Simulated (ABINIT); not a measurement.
# Electron bands of LiBH₄

LiBH₄ in the cubic space group F4̄3m; a = 5.711 Å. These bands were taken from a PBEsol calculation by ABINIT (a plane-wave cutoff of 925 eV). Dots are the computed points. Zero is the top of the valence band.

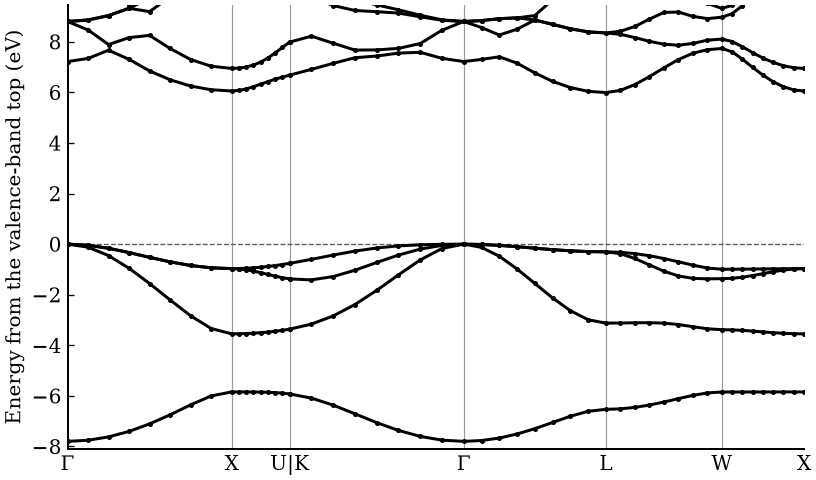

Along this path the valence-band top lies at Γ and the conduction-band bottom at L. That makes an indirect gap of 5.99 eV. Vertical transitions start at 6.30 eV, at L. The uppermost set of filled bands, three in number, spans 3.5 eV on these lines. A gap of 2.3 eV parts them from the next set. PBEsol as a rule gives too small a gap, so the measured one is probably larger. The run says nothing on whether this crystal structure is the stable one.

Measured cost of this study's runs, whether or not they are used above (ABINIT, PBEsol, LiBH4, 6 atoms, cutoff 34 Ha), all on 1 thread of Arm Neoverse V2, shared host:

| run | k-mesh | wall time |
| --- | --- | --- |
| SCF | 6×6×6 | 17 s |
| bands | – | 20 s |

Each time is that of one step. Some steps read the files of earlier runs, which need not all be listed here.
